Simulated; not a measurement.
# Bi₂Te₃ bilayer: projected density of states

Bi₂Te₃ bilayer, with a = 4.386 Å in the plane. A PBEsol calculation by the program (a plane-wave cutoff of 420 eV and 6 × 6 × 1 k-points). The curves are smoothed (Gaussian, σ = 0.22 eV). Zero is the top of the valence band.

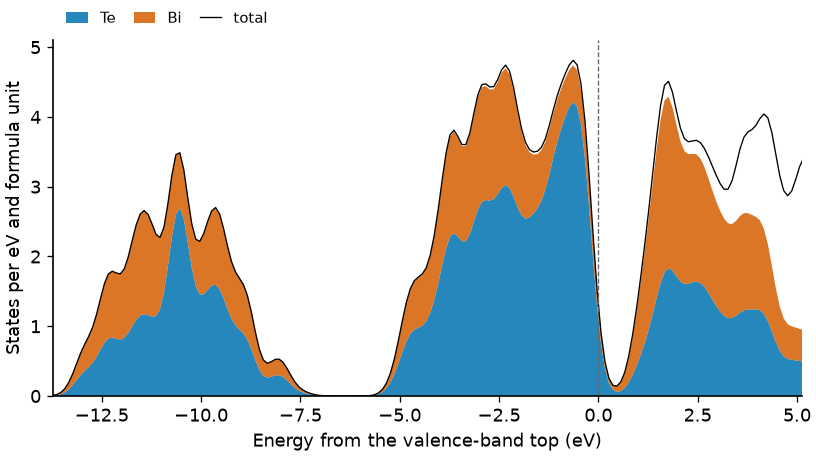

At the top of the valence band, within 1 eV of its edge, the states are mainly Te 5p (85 %). A gap of 0.5 eV follows; the lowest empty states (up to 1.5 eV above the edge) are a mix of Bi 6p (57 %) and Te 5p (33 %). On a band path, which meets the edges better than this mesh, the gap is 0.4 eV. Two groups of filled states stand apart in the plot, 2.6 eV from each other: 18 electrons per formula unit between −5.2 and 0.0 eV (Te 5p leads) and 10 electrons per formula unit between −13.1 and −7.8 eV (Te 5s leads). The highest peak of filled states in the plot, at about −0.6 eV, is mainly Te 5p (87 %).

PBEsol as a rule gives too small a gap. Spin–orbit coupling is left out. It splits the 6p states of Bi by over 1 eV, which narrows such gaps, often by several tenths of an eV.

The run (SCF, states at listed k-points and DOS, PBEsol, Bi2Te3, 10 atoms, k-mesh 6×6×1, cutoff 420 eV) took 78 s on 4 threads of Intel Xeon at 2.50GHz (Skylake/Cascade Lake), shared host.
